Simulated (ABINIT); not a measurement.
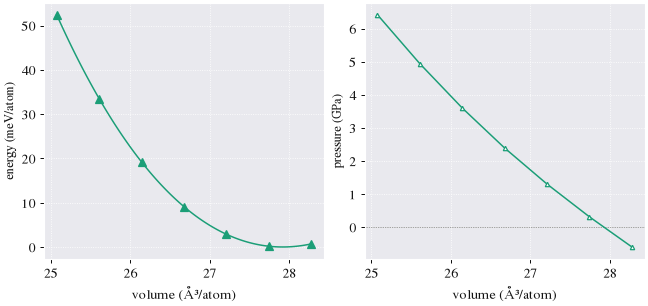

The plot gives the computed energy and pressure against volume for SnSe, space group Pnma (No. 62).

Starting cell:
```
Sn Se
1.0
    11.42000    0.00000    0.00000
     0.00000    4.19000    0.00000
     0.00000    0.00000    4.46000
Sn Se
4 4
Direct
  0.87700 0.75000 0.90900
  0.62300 0.25000 0.40900
  0.37700 0.75000 0.59100
  0.12300 0.25000 0.09100
  0.64300 0.75000 0.98400
  0.85700 0.25000 0.48400
  0.14300 0.75000 0.51600
  0.35700 0.25000 0.01600
```

Computed with ABINIT 10.8.3: plane-wave DFT, no spin polarisation; energies at scaled volumes of the given cell, shape and fractions fixed, counted from the fit's minimum, third-order Birch-Murnaghan fit. Level: PBE.

- k mesh: 3×6×6
- occupations: Fermi–Dirac
- smearing width: 0.05 eV
- potentials: JTH PAW PBE v2.0
- wave cutoff: 598.7 eV
- program settings: ecut fine grid 1197.3 eV

### What equilibrium volume and bulk modulus follow from the curve?

A third-order Birch–Murnaghan fit gives V0 = 27.92 Å³/atom, B0 = 49.3 GPa and B′ = 3.6.

### What does the pressure do across the range?

It falls from 6.42 GPa at volume 25.08 Å³/atom to −0.60 GPa at 28.28 Å³/atom, and changes sign near 27.93 Å³/atom.

Limits of the calculation: pressures at fixed basis lie under the slope of the energies; shape and atomic fractions are frozen while scaling, which makes layered, chain and framework solids too stiff.

The PBE equation of state behind this (8 atoms in its input) took 14 min of wall time on 4 MPI ranks of Arm Neoverse V2. The command was `mpirun --bind-to none -np 4 abinit run.abi > log 2>&1`. The host was shared with other jobs, which can slow a run.
